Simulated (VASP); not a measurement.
# Band structure of CaF₂, by element

CaF₂ in the cubic space group Fm3̄m, with a = 5.451 Å. Computed with TB-mBJ in VASP (a plane-wave cutoff of 460 eV and 8 × 8 × 8 k-points). The size of the dots shows how much of each state lies on each element, as shares of the weight projected on atoms.

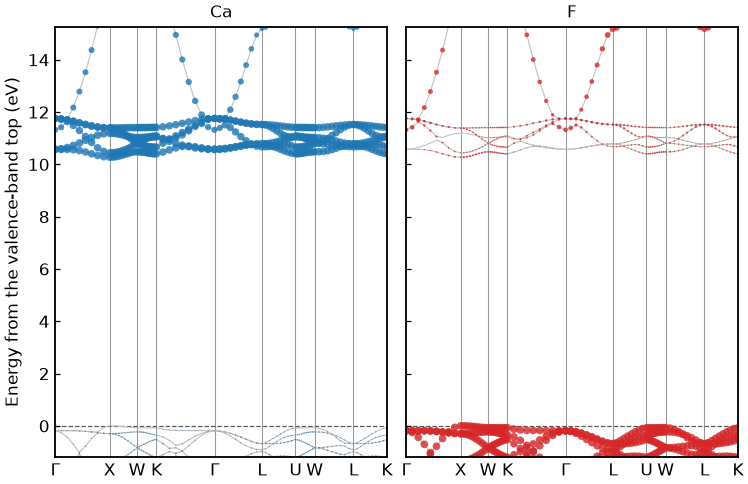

At the valence-band top, at X, nearly all of the weight lies on F. At the conduction-band bottom, at X, 93 % of the weight lies on Ca and 7 % on F. Both band edges lie at X on this path. The gap is 10.27 eV and direct on this path, to within 0.01 eV.

Run time: 47 s on 4 MPI ranks of AMD EPYC 7R13 (Zen 3), shared host (VASP, SCF and bands, TB-mBJ, CaF2, 3 atoms, k-mesh 8×8×8, cutoff 460 eV).
